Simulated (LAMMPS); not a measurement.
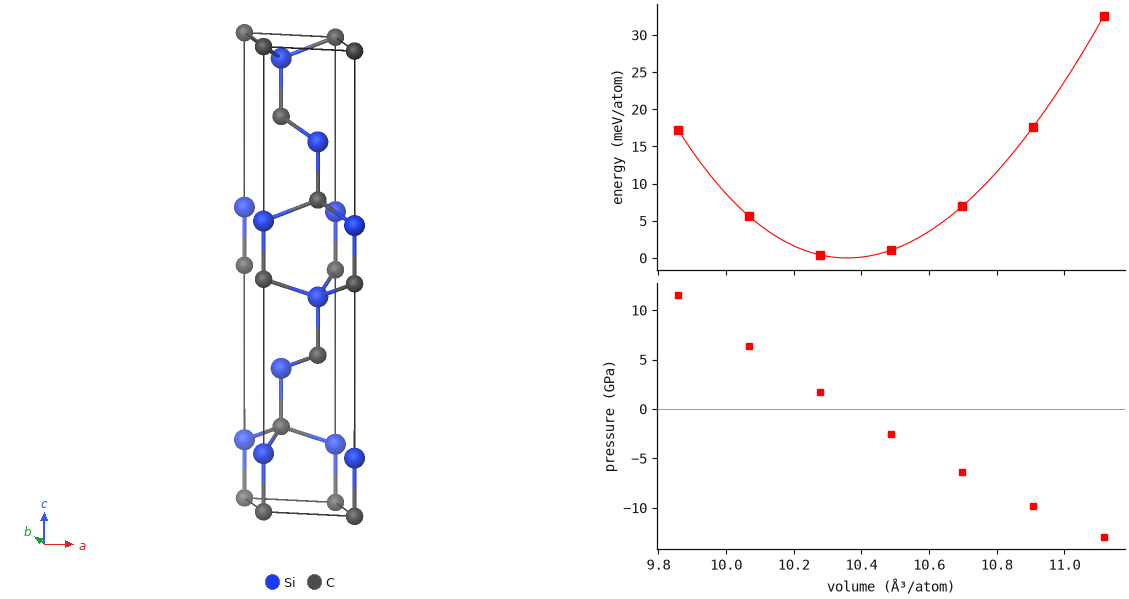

Caption: Energy and pressure against volume for SiC, space group P6_3mc (No. 186). The conventional cell is drawn beside the plot.

A third-order Birch–Murnaghan fit gives V0 = 10.36 Å³/atom, B0 = 211 GPa and B′ = 3.9. The energy is 17.25 meV/atom at volume 9.86 Å³/atom and 32.55 meV/atom at 11.12 Å³/atom; the lowest computed point is at volume 10.28 Å³/atom (0.42 meV/atom), in a single well. The pressure falls from 11.50 GPa at volume 9.86 Å³/atom to −12.98 GPa at 11.12 Å³/atom, and changes sign near 10.36 Å³/atom.

Calculation (LAMMPS 22 Jul 2025 update 4): interatomic potential or force field; energies at scaled volumes of the given cell, shape and fractions fixed unless a setting frees them, counted from the fit's minimum, third-order Birch-Murnaghan fit.

```tsv
setting	value
method	MEAM
potentials	SiC.meam
```

Starting cell:
```xyz
12
Lattice="3.0950 0.0000 0.0000 -1.5475 2.6803 0.0000 0.0000 0.0000 15.1700" Properties=species:S:1:pos:R:3 pbc="T T T"
Si    1.5475    0.8934    6.9524
Si    0.0000    1.7869   14.5374
Si    1.5475    0.8934   12.0101
Si    0.0000    1.7869    4.4251
Si    0.0000    0.0000    9.4812
Si    0.0000    0.0000    1.8962
C     1.5475    0.8934    5.0562
C     0.0000    1.7869   12.6412
C     1.5475    0.8934   10.1138
C     0.0000    1.7869    2.5288
C     0.0000    0.0000    7.5850
C     0.0000    0.0000    0.0000
```

Keep in mind: shape and atomic fractions are frozen while scaling, which makes layered, chain and framework solids too stiff.

Run time: the LAMMPS run behind this took 0.12 s of wall time on one thread of Arm Neoverse N1. Launch command: `lmp -in in.lammps -log none -nocite`. The host was shared, so the time is rough.
